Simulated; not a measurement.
# N₂ with COS: structure and interaction energy

Aim: relax the pair, then compute its interaction energy with counterpoise at many levels, up to CCSD(T).

Method: PBE0-D4 structure, single points in def2-TZVPPD; program: unnamed code, Gaussian basis.

Levels: PBE-D4, revPBE-D4, BLYP-D4, r2SCAN-D4, B97M-V, PBE0-D4, B3LYP-D4, HSE06-D4, wB97X-V, wB97M-V, B2PLYP, Hartree-Fock, MP2, CCSD, CCSD(T). The reference is CCSD(T) extrapolated to the basis limit.

Correlated methods freeze the cores. B3LYP uses VWN-RPA correlation. B2PLYP carries no dispersion term here.

176 further runs of the same task are left out: 176 set aside as unsound or not needed. Runs told in other sessions of the task aren't counted.

### 1 The system as given

The pair, from a GFN2-xTB docking trial: 5 atoms, charge 0, spin multiplicity 1.

Atoms are counted from 1 here; the program's logs count them from 0.

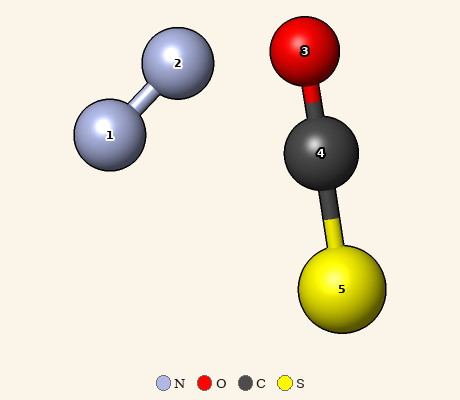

Start geometry, drawn with nitrogen light blue, oxygen red, carbon dark grey, sulfur yellow; atoms are numbered from 1 in the order of the file.

Geometry (Å):

```
atom     x (Å)     y (Å)     z (Å)
  N1  -0.53930   0.13220  -2.09790
  N2   0.50250  -0.16340  -1.91280
  O3   1.05170   0.71530   1.07530
  C4   0.11860   0.07790   1.31320
  S5  -1.13350  -0.76190   1.62220
```

Atoms 1 to 2 are fragment A (N₂), the rest fragment B (COS).

### 2 A first relaxation in a small basis

File pre/in.yaml:

```yaml
crystal:
  periodic: [false, false, false]
  atoms:
    - {symbol: N, position_ang: [-0.539300, 0.132200, -2.097900]}
    - {symbol: N, position_ang: [0.502500, -0.163400, -1.912800]}
    - {symbol: O, position_ang: [1.051700, 0.715300, 1.075300]}
    - {symbol: C, position_ang: [0.118600, 0.077900, 1.313200]}
    - {symbol: S, position_ang: [-1.133500, -0.761900, 1.622200]}
basis:
  gaussian: {orbitals: def2-SVP}
hamiltonian: {xc: pbe, dispersion: d4}
relax: {f_tol: 0.03, max_steps: 250}
```

The run is started by

```console
$ dft run in.yaml --threads 4 --pin off --events-out ev --progress --plain --max-ram 9574MiB
```

The log of the run, cut to the lines that bear on the results:

```text
Functional definition: PBE
  name "PBE"
  cite "Perdew, Burke & Ernzerhof, Phys. Rev. Lett. 77, 3865 (1996) doi:10.1103/PhysRevLett.77.3865"
  parent pbe
[...]
850 factors; their error is unknown
[...]
mean field -16881.01941323 eV, -620.3660210701 hartree, gradient 3.8e-5 eV, S^2 0.000000; 0 other end points of the search recorded, 0 dependent functions left out
[...]
reference -16881.01943092 eV, -620.3660217205 hartree; 22, 22 occupied and 52, 52 virtual orbitals, 850 factors
relax step   1: F+E_penalty+E_count = -16881.11582211 eV  Δ(F+E_penalty+E_count) = +0.000e0 eV  max|allowed force component| = 1.940e0 eV/Å  Δτ_max = 0.0000 Å  (26 SCF iters, accepted)
[...]
reference -16881.09528726 eV, -620.3688093896 hartree; 22, 22 occupied and 52, 52 virtual orbitals, 850 factors
Total energy: -16881.18931847 eV, -620.3722649726 hartree
Atom 0 at    -0.544769    -0.205125    -2.012264 Å, force     0.020037     0.004554    -0.001453 eV/Å
Atom 1 at     0.505955     0.152371    -2.083879 Å, force    -0.020179    -0.004543     0.001323 eV/Å
Atom 2 at     1.147545     0.626892     1.143660 Å, force    -0.000553    -0.000892    -0.000363 eV/Å
Atom 3 at     0.129390     0.080239     1.345993 Å, force     0.002276     0.000423     0.000867 eV/Å
Atom 4 at    -1.238121    -0.654277     1.606490 Å, force    -0.001581     0.000457    -0.000374 eV/Å
Dipole moment:    -0.109478    -0.058747     0.026464 e Å
```

It took 13 s on 4 threads of Arm Neoverse V1, shared host.

Along the way: (the energy doesn't fall at every step)

```
step  energy from step 1 (eV)  largest force component (eV/Å)
   1                   0.0000                          1.9404
   2                  -0.0428                          2.2319
   3                  -0.0673                          0.7520
   4                  -0.0691                          0.3401
   5                  -0.0703                          0.0733
   6                  -0.0705                          0.1565
   7                  -0.0688                          0.7471
   8                  -0.0709                          0.0548
   9                  -0.0715                          0.0235
  10                  -0.0712                          0.5032
  11                  -0.0718                          0.0907
  12                  -0.0714                          0.4785
  13                  -0.0719                          0.0721
  14                  -0.0719                          0.3565
  15                  -0.0721                          0.0290
  16                  -0.0723                          0.0818
  17                  -0.0725                          0.2015
  18                  -0.0722                          0.4696
  19                  -0.0728                          0.1092
  20                  -0.0730                          0.0264
  21                  -0.0731                          0.2250
  22                  -0.0732                          0.2163
  23                  -0.0735                          0.0202
```

Close pairs (by a distance rule), those that changed most:

```
 bond  before (Å)  after (Å)  change (Å)
C4–S5       1.539      1.574      +0.035
O3–C4       1.155      1.173      +0.018
N1–N2       1.099      1.112      +0.014
```

### 3 Relaxation at PBE0-D4

File relax/in.yaml:

```yaml
crystal:
  periodic: [false, false, false]
  atoms:
    - {symbol: N, position_ang: [-0.544769, -0.205125, -2.012264]}
    - {symbol: N, position_ang: [0.505955, 0.152371, -2.083879]}
    - {symbol: O, position_ang: [1.147545, 0.626892, 1.143660]}
    - {symbol: C, position_ang: [0.129390, 0.080239, 1.345993]}
    - {symbol: S, position_ang: [-1.238121, -0.654277, 1.606490]}
basis:
  gaussian: {orbitals: def2-TZVP}
hamiltonian: {xc: pbe0, dispersion: d4}
relax: {f_tol: 0.005, max_steps: 200}
```

The run is started by

```console
$ dft run in.yaml --threads 4 --pin off --events-out ev --progress --plain --max-ram 9574MiB
```

The log of the run, cut to the lines that bear on the results:

```text
Functional definition: PBE0
  name "PBE0"
  cite "Adamo & Barone, J. Chem. Phys. 110, 6158 (1999) doi:10.1063/1.478522"
  cite "Perdew, Burke & Ernzerhof, Phys. Rev. Lett. 77, 3865 (1996) doi:10.1103/PhysRevLett.77.3865"
  parent pbe
[...]
912 factors; their error is unknown
[...]
mean field -16892.31020326 eV, -620.7809499508 hartree, gradient 6.4e-5 eV, S^2 0.000000; 0 other end points of the search recorded, 0 dependent functions left out
[...]
Atom 1 at     0.525385     0.089729    -2.234343 Å, force     0.001320    -0.000146    -0.000192 eV/Å
Atom 2 at     1.102858     0.633234     1.193058 Å, force     0.000504     0.000535     0.000663 eV/Å
Atom 3 at     0.117974     0.078852     1.418734 Å, force    -0.001143    -0.000739    -0.001077 eV/Å
Atom 4 at    -1.213859    -0.670807     1.716401 Å, force     0.000635     0.000214     0.000448 eV/Å
Dipole moment:    -0.128426    -0.072138     0.030895 e Å
```

Wall time 42 s (4 threads of Arm Neoverse V1, shared host).

Step by step: (the energy doesn't fall at every step)

```
step  energy from step 1 (eV)  largest force component (eV/Å)
   1                   0.0000                          3.1149
   2                  -0.0697                          0.4687
   3                  -0.0723                          0.1410
   4                  -0.0726                          0.0427
   5                  -0.0726                          0.0088
   6                  -0.0727                          0.0075
   7                  -0.0727                          0.0032
   8                  -0.0727                          0.0040
   9                  -0.0727                          0.0104
  10                  -0.0727                          0.0153
  11                  -0.0727                          0.0125
  12                  -0.0727                          0.0123
  13                  -0.0727                          0.0155
  14                  -0.0727                          0.0142
  15                  -0.0727                          0.0104
  16                  -0.0727                          0.0462
  17                  -0.0727                          0.0002
  18                  -0.0727                          0.0163
  19                  -0.0727                          0.0364
  20                  -0.0727                          0.0136
  21                  -0.0727                          0.0190
  22                  -0.0727                          0.1136
  23                  -0.0727                          0.0168
  24                  -0.0727                          0.0114
  25                  -0.0713                          0.6478
  26                  -0.0727                          0.0204
  27                  -0.0727                          0.0013
```

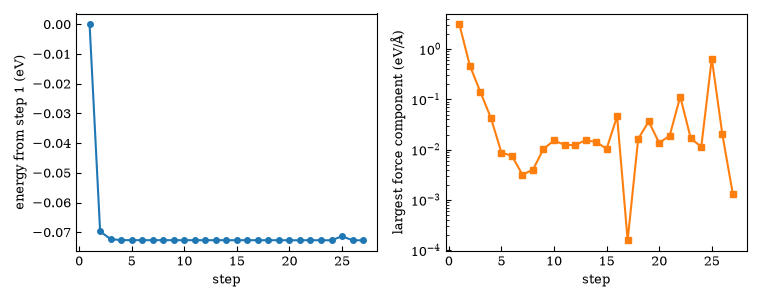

Energy and force, step by step.

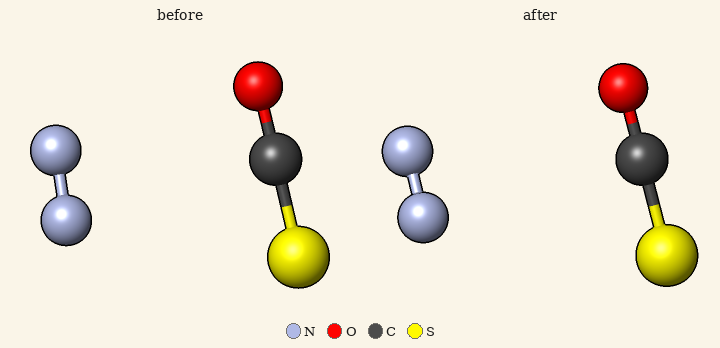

The geometry before (left) and after (right).

Close pairs (by a distance rule), those that changed most:

```
 bond  before (Å)  after (Å)  change (Å)
N1–N2       1.112      1.090      -0.023
O3–C4       1.173      1.153      -0.021
C4–S5       1.574      1.557      -0.017
```

The shortest distance between the fragments is N2–O3, 3.52 Å; measured against covalent radii the tightest is N1–S5, 3.91 Å.

Counterpoise needs three runs a level at this geometry: the pair (ab), and each fragment in the basis of the whole pair, with ghost atoms in place of the other (a, b).

### 4 PBE-D4/def2-TZVPPD

File ab/in.yaml:

```yaml
crystal:
  periodic: [false, false, false]
  atoms:
    - {symbol: N, position_ang: [-0.532359, -0.130908, -2.093850]}
    - {symbol: N, position_ang: [0.525385, 0.089729, -2.234343]}
    - {symbol: O, position_ang: [1.102858, 0.633234, 1.193058]}
    - {symbol: C, position_ang: [0.117974, 0.078852, 1.418734]}
    - {symbol: S, position_ang: [-1.213859, -0.670807, 1.716401]}
basis:
  gaussian: {orbitals: "def2-TZVPPD.json"}
hamiltonian: {xc: pbe, dispersion: d4}
```

File a/in.yaml:

```yaml
crystal:
  periodic: [false, false, false]
  atoms:
    - {symbol: N, position_ang: [-0.532359, -0.130908, -2.093850]}
    - {symbol: N, position_ang: [0.525385, 0.089729, -2.234343]}
basis:
  gaussian:
    orbitals: "def2-TZVPPD.json"
    ghost_atoms:
      - {symbol: O, position_ang: [1.102858, 0.633234, 1.193058]}
      - {symbol: C, position_ang: [0.117974, 0.078852, 1.418734]}
      - {symbol: S, position_ang: [-1.213859, -0.670807, 1.716401]}
hamiltonian: {xc: pbe, dispersion: d4}
```

File b/in.yaml:

```yaml
crystal:
  periodic: [false, false, false]
  atoms:
    - {symbol: O, position_ang: [1.102858, 0.633234, 1.193058]}
    - {symbol: C, position_ang: [0.117974, 0.078852, 1.418734]}
    - {symbol: S, position_ang: [-1.213859, -0.670807, 1.716401]}
basis:
  gaussian:
    orbitals: "def2-TZVPPD.json"
    ghost_atoms:
      - {symbol: N, position_ang: [-0.532359, -0.130908, -2.093850]}
      - {symbol: N, position_ang: [0.525385, 0.089729, -2.234343]}
hamiltonian: {xc: pbe, dispersion: d4}
```

The basis file named in the input lies beside it (Basis Set Exchange, JSON).

The same command starts each run, in its folder.

The run is started by

```console
$ dft run in.yaml --threads 4 --pin off --events-out ev --progress --plain --max-ram 9574MiB
```

Log of ab, cut to the lines that bear on the results:

```text
Functional definition: PBE
  name "PBE"
  cite "Perdew, Burke & Ernzerhof, Phys. Rev. Lett. 77, 3865 (1996) doi:10.1103/PhysRevLett.77.3865"
  parent pbe
[...]
1034 factors; their error is unknown
[...]
mean field -16892.02809073 eV, -620.7705825063 hartree, gradient 2.1e-5 eV, S^2 0.000000; 0 other end points of the search recorded, 0 dependent functions left out
reference -16892.02814869 eV, -620.7705846366 hartree; 22, 22 occupied and 180, 180 virtual orbitals, 1034 factors
Total energy: -16892.11618853 eV, -620.7738200408 hartree
```

Log of a, cut to the lines that bear on the results:

```text
Functional definition: PBE
  name "PBE"
  cite "Perdew, Burke & Ernzerhof, Phys. Rev. Lett. 77, 3865 (1996) doi:10.1103/PhysRevLett.77.3865"
  parent pbe
[...]
1011 factors; their error is unknown
[...]
mean field -2978.34831723 eV, -109.4522818612 hartree, gradient 8.2e-5 eV, S^2 0.000000; 0 other end points of the search recorded, 0 dependent functions left out
reference -2978.34834688 eV, -109.4522829510 hartree; 7, 7 occupied and 195, 195 virtual orbitals, 1011 factors
Total energy: -2978.35823403 eV, -109.4526462969 hartree
```

Log of b, cut to the lines that bear on the results:

```text
Functional definition: PBE
  name "PBE"
  cite "Perdew, Burke & Ernzerhof, Phys. Rev. Lett. 77, 3865 (1996) doi:10.1103/PhysRevLett.77.3865"
  parent pbe
[...]
1030 factors; their error is unknown
[...]
mean field -13913.67790312 eV, -511.3182319100 hartree, gradient 4.6e-5 eV, S^2 0.000000; 0 other end points of the search recorded, 0 dependent functions left out
reference -13913.67795835 eV, -511.3182339396 hartree; 15, 15 occupied and 187, 187 virtual orbitals, 1030 factors
Total energy: -13913.72519738 eV, -511.3199699422 hartree
```

Wall times: 1.4 s (ab), 0.75 s (a), 1.1 s (b) on 4 threads of Arm Neoverse V1, shared host.

E(ab) − E(a) − E(b) = -3.16 kJ/mol.

### 5 r2SCAN-D4/def2-TZVPPD

The same edit goes into each in.yaml of step 4 (ab, a, b):

```diff
-hamiltonian: {xc: pbe, dispersion: d4}
+hamiltonian: {xc: r2scan, dispersion: d4}
```

One command serves all of them, each in its own folder.

The run is started by

```console
$ dft run in.yaml --threads 4 --pin off --events-out ev --progress --plain --max-ram 9574MiB
```

Log of ab, cut to the lines that bear on the results:

```text
Functional definition: r2SCAN
  name "r2SCAN"
  cite "Furness, Kaplan, Ning, Perdew & Sun, J. Phys. Chem. Lett. 11, 8208 (2020) doi:10.1021/acs.jpclett.0c02405"
  cite "Furness, Kaplan, Ning, Perdew & Sun, J. Phys. Chem. Lett. 11, 9248 (2020) doi:10.1021/acs.jpclett.0c03077"
  parent r2scan
[...]
1034 factors; their error is unknown
[...]
mean field -16899.21785028 eV, -621.0348012964 hartree, gradient 6.9e-5 eV, S^2 0.000000; 0 other end points of the search recorded, 0 dependent functions left out
reference -16899.21786859 eV, -621.0348019692 hartree; 22, 22 occupied and 180, 180 virtual orbitals, 1034 factors
Total energy: -16899.24249169 eV, -621.0357068515 hartree
```

Output in a, cut to the lines that bear on the results:

```text
Functional definition: r2SCAN
  name "r2SCAN"
  cite "Furness, Kaplan, Ning, Perdew & Sun, J. Phys. Chem. Lett. 11, 8208 (2020) doi:10.1021/acs.jpclett.0c02405"
  cite "Furness, Kaplan, Ning, Perdew & Sun, J. Phys. Chem. Lett. 11, 9248 (2020) doi:10.1021/acs.jpclett.0c03077"
  parent r2scan
[...]
1011 factors; their error is unknown
[...]
mean field -2979.98781391 eV, -109.5125322530 hartree, gradient 4.0e-5 eV, S^2 0.000000; 0 other end points of the search recorded, 0 dependent functions left out
reference -2979.98782228 eV, -109.5125325603 hartree; 7, 7 occupied and 195, 195 virtual orbitals, 1011 factors
Total energy: -2979.99003906 eV, -109.5126140256 hartree
```

Output in b, cut to the lines that bear on the results:

```text
Functional definition: r2SCAN
  name "r2SCAN"
  cite "Furness, Kaplan, Ning, Perdew & Sun, J. Phys. Chem. Lett. 11, 8208 (2020) doi:10.1021/acs.jpclett.0c02405"
  cite "Furness, Kaplan, Ning, Perdew & Sun, J. Phys. Chem. Lett. 11, 9248 (2020) doi:10.1021/acs.jpclett.0c03077"
  parent r2scan
[...]
1030 factors; their error is unknown
[...]
mean field -13919.21897150 eV, -511.5218624172 hartree, gradient 4.5e-5 eV, S^2 0.000000; 0 other end points of the search recorded, 0 dependent functions left out
reference -13919.21898946 eV, -511.5218630772 hartree; 15, 15 occupied and 187, 187 virtual orbitals, 1030 factors
Total energy: -13919.22915623 eV, -511.5222366992 hartree
```

They took 2.9 s (ab), 1.5 s (a), 2.3 s (b) on 4 threads of Arm Neoverse V1, shared host.

E(ab) − E(a) − E(b) = -2.25 kJ/mol.

### 6 PBE0-D4/def2-TZVPPD

Changes to ab/in.yaml since step 5:

```diff
@@ -10,2 +10,3 @@
   gaussian: {orbitals: "def2-TZVPPD.json"}
-hamiltonian: {xc: r2scan, dispersion: d4}
+hamiltonian: {xc: pbe0, dispersion: d4}
+output: {orbitals: {seedname: orbitals}}
```

Changes to a/in.yaml since step 5:

```diff
@@ -12,2 +12,2 @@
       - {symbol: S, position_ang: [-1.213859, -0.670807, 1.716401]}
-hamiltonian: {xc: r2scan, dispersion: d4}
+hamiltonian: {xc: pbe0, dispersion: d4}
```

Changes to b/in.yaml since step 5:

```diff
@@ -12,2 +12,2 @@
       - {symbol: N, position_ang: [0.525385, 0.089729, -2.234343]}
-hamiltonian: {xc: r2scan, dispersion: d4}
+hamiltonian: {xc: pbe0, dispersion: d4}
```

Each run has its own folder and the same command.

The run is started by

```console
$ dft run in.yaml --threads 4 --pin off --events-out ev --progress --plain --max-ram 9574MiB
```

Output in ab, cut to the lines that bear on the results:

```text
Functional definition: PBE0
  name "PBE0"
  cite "Adamo & Barone, J. Chem. Phys. 110, 6158 (1999) doi:10.1063/1.478522"
  cite "Perdew, Burke & Ernzerhof, Phys. Rev. Lett. 77, 3865 (1996) doi:10.1103/PhysRevLett.77.3865"
  parent pbe
[...]
1072 factors; their error is unknown
[...]
mean field -16892.41900677 eV, -620.7849484058 hartree, gradient 5.2e-5 eV, S^2 0.000000; 0 other end points of the search recorded, 0 dependent functions left out
reference -16892.41904733 eV, -620.7849498965 hartree; 22, 22 occupied and 180, 180 virtual orbitals, 1072 factors
Total energy: -16892.49558526 eV, -620.7877626136 hartree
```

a printed, cut to the lines that bear on the results:

```text
Functional definition: PBE0
  name "PBE0"
  cite "Adamo & Barone, J. Chem. Phys. 110, 6158 (1999) doi:10.1063/1.478522"
  cite "Perdew, Burke & Ernzerhof, Phys. Rev. Lett. 77, 3865 (1996) doi:10.1103/PhysRevLett.77.3865"
  parent pbe
[...]
1011 factors; their error is unknown
[...]
mean field -2978.20040311 eV, -109.4468461176 hartree, gradient 4.3e-5 eV, S^2 0.000000; 0 other end points of the search recorded, 0 dependent functions left out
reference -2978.20042276 eV, -109.4468468395 hartree; 7, 7 occupied and 195, 195 virtual orbitals, 1011 factors
Total energy: -2978.20841201 eV, -109.4471404391 hartree
```

Output in b, cut to the lines that bear on the results:

```text
Functional definition: PBE0
  name "PBE0"
  cite "Adamo & Barone, J. Chem. Phys. 110, 6158 (1999) doi:10.1063/1.478522"
  cite "Perdew, Burke & Ernzerhof, Phys. Rev. Lett. 77, 3865 (1996) doi:10.1103/PhysRevLett.77.3865"
  parent pbe
[...]
1068 factors; their error is unknown
[...]
mean field -13914.22003972 eV, -511.3381550626 hartree, gradient 9.2e-6 eV, S^2 0.000000; 0 other end points of the search recorded, 0 dependent functions left out
reference -13914.22007850 eV, -511.3381564877 hartree; 15, 15 occupied and 187, 187 virtual orbitals, 1068 factors
Total energy: -13914.25907745 eV, -511.3395896727 hartree
```

Wall times: 1.9 s (ab), 0.85 s (a), 1.4 s (b) on 4 threads of Arm Neoverse V1, shared host.

E(ab) − E(a) − E(b) = -2.71 kJ/mol.

Fields of ab:

Orbitals, density, ELF and potential are computed afterwards from the orbital file.

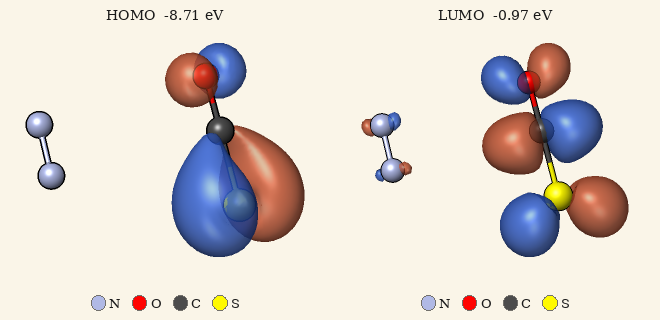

PBE0-D4/def2-TZVPPD orbitals near the gap, drawn at the value that encloses 70 % of each; the two colours are the two signs.

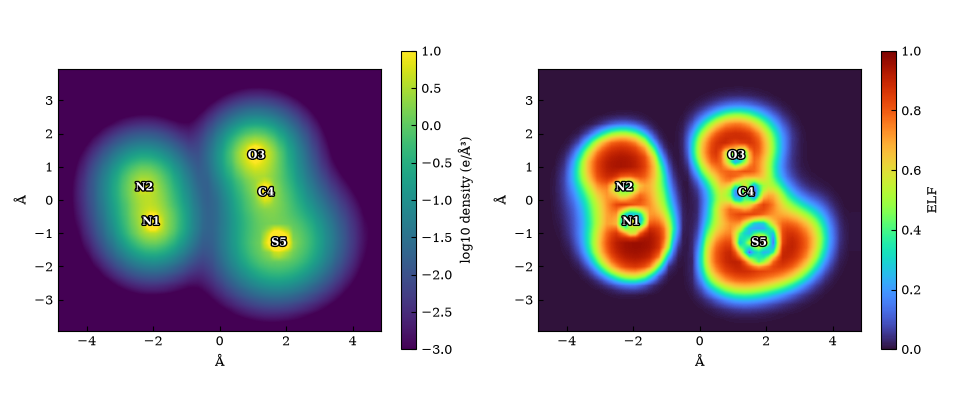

Density (left) and ELF (right) in a plane through or near 5 of the atoms.

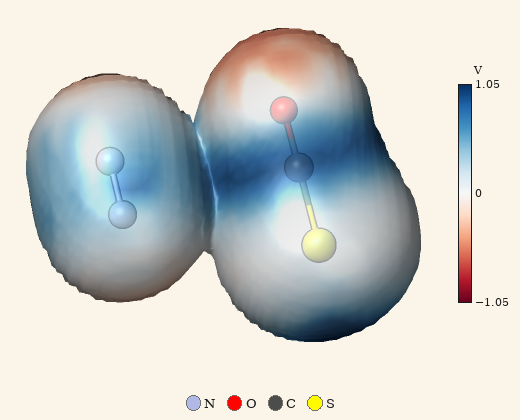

The potential that a unit positive charge feels on the 0.002 e/bohr³ surface, from -0.52 V near O3 to 1.05 V near S5.

### 7 B3LYP-D4/def2-TZVPPD

Changes to ab/in.yaml since step 6:

```diff
@@ -10,3 +10,2 @@
   gaussian: {orbitals: "def2-TZVPPD.json"}
-hamiltonian: {xc: pbe0, dispersion: d4}
-output: {orbitals: {seedname: orbitals}}
+hamiltonian: {xc: {name: B3LYP}, dispersion: d4}
```

Changes to a/in.yaml since step 6:

```diff
@@ -12,2 +12,2 @@
       - {symbol: S, position_ang: [-1.213859, -0.670807, 1.716401]}
-hamiltonian: {xc: pbe0, dispersion: d4}
+hamiltonian: {xc: {name: B3LYP}, dispersion: d4}
```

Changes to b/in.yaml since step 6:

```diff
@@ -12,2 +12,2 @@
       - {symbol: N, position_ang: [0.525385, 0.089729, -2.234343]}
-hamiltonian: {xc: pbe0, dispersion: d4}
+hamiltonian: {xc: {name: B3LYP}, dispersion: d4}
```

The same command starts each run, in its folder.

The run is started by

```console
$ dft run in.yaml --threads 4 --pin off --events-out ev --progress --plain --max-ram 9574MiB
```

Output in ab, cut to the lines that bear on the results:

```text
Functional definition: B3LYP
  name "B3LYP"
  cite "Stephens, Devlin, Chabalowski & Frisch, J. Phys. Chem. 98, 11623 (1994) doi:10.1021/j100096a001"
  cite "Becke, Phys. Rev. A 38, 3098 (1988) doi:10.1103/PhysRevA.38.3098"
  cite "Lee, Yang & Parr, Phys. Rev. B 37, 785 (1988) doi:10.1103/PhysRevB.37.785"
  cite "Vosko, Wilk & Nusair, Can. J. Phys. 58, 1200 (1980) doi:10.1139/p80-159"
[...]
1060 factors; their error is unknown
[...]
mean field -16903.53159261 eV, -621.1933284032 hartree, gradient 1.8e-5 eV, S^2 0.000000; 0 other end points of the search recorded, 0 dependent functions left out
reference -16903.53186577 eV, -621.1933384417 hartree; 22, 22 occupied and 180, 180 virtual orbitals, 1060 factors
Total energy: -16903.67107970 eV, -621.1984544593 hartree
```

a printed, cut to the lines that bear on the results:

```text
Functional definition: B3LYP
  name "B3LYP"
  cite "Stephens, Devlin, Chabalowski & Frisch, J. Phys. Chem. 98, 11623 (1994) doi:10.1021/j100096a001"
  cite "Becke, Phys. Rev. A 38, 3098 (1988) doi:10.1103/PhysRevA.38.3098"
  cite "Lee, Yang & Parr, Phys. Rev. B 37, 785 (1988) doi:10.1103/PhysRevB.37.785"
  cite "Vosko, Wilk & Nusair, Can. J. Phys. 58, 1200 (1980) doi:10.1139/p80-159"
[...]
1011 factors; their error is unknown
[...]
mean field -2981.65585584 eV, -109.5738316632 hartree, gradient 5.1e-5 eV, S^2 0.000000; 0 other end points of the search recorded, 0 dependent functions left out
reference -2981.65601242 eV, -109.5738374173 hartree; 7, 7 occupied and 195, 195 virtual orbitals, 1011 factors
Total energy: -2981.67203895 eV, -109.5744263817 hartree
```

b printed, cut to the lines that bear on the results:

```text
Functional definition: B3LYP
  name "B3LYP"
  cite "Stephens, Devlin, Chabalowski & Frisch, J. Phys. Chem. 98, 11623 (1994) doi:10.1021/j100096a001"
  cite "Becke, Phys. Rev. A 38, 3098 (1988) doi:10.1103/PhysRevA.38.3098"
  cite "Lee, Yang & Parr, Phys. Rev. B 37, 785 (1988) doi:10.1103/PhysRevB.37.785"
  cite "Vosko, Wilk & Nusair, Can. J. Phys. 58, 1200 (1980) doi:10.1139/p80-159"
[...]
1056 factors; their error is unknown
[...]
mean field -13921.89627585 eV, -511.6202515372 hartree, gradient 2.0e-5 eV, S^2 0.000000; 0 other end points of the search recorded, 0 dependent functions left out
reference -13921.89651892 eV, -511.6202604701 hartree; 15, 15 occupied and 187, 187 virtual orbitals, 1056 factors
Total energy: -13921.97444889 eV, -511.6231243434 hartree
```

They took 2.2 s (ab), 0.95 s (a), 1.6 s (b) on 4 threads of Arm Neoverse V1, shared host.

E(ab) − E(a) − E(b) = -2.37 kJ/mol.

[end of part 1 of 4]
